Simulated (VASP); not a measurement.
# NiTe₂: density of states

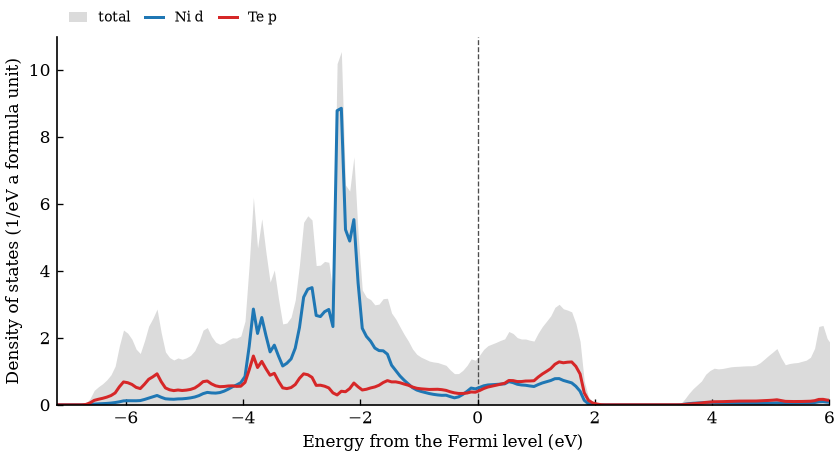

NiTe₂ (space group P3̄m1, No. 164); a = 3.853 Å and c = 5.386 Å. An r²SCAN calculation by VASP (10 × 10 × 6 k-points). Zero is the Fermi level.

The density of states at the Fermi level is 1.5 per eV and formula unit; within 0.3 eV of it the states are a mix of Ni d (35 %) and Te p (30 %). Free of electron–phonon enhancement, the electronic heat capacity that goes with it has γ = 3.5 mJ/(mol K²). From about −6.7 eV up to zero the filled states follow one another without a break and hold 18 electrons a formula unit; taken together they are mainly Ni d (about 45 %). The uppermost eV alone is a mix of Te p (35 %) and Ni d (30 %). The run's other 4 electrons a formula unit lie deeper. The run allowed for magnetic moments and ended with none. The curves by orbital and the shares of the total count only what lies inside spheres round the atoms; the rest lies between them. The run leaves out spin–orbit coupling, which for Te splits and shifts bands noticeably.

Measured cost: 53 s on 8 MPI ranks of AMD EPYC 9R45 (Zen 5), shared host (VASP, SCF and DOS, r2SCAN, spin-polarised, NiTe2, 3 atoms, k-mesh 10×10×6, cutoff 400 eV).
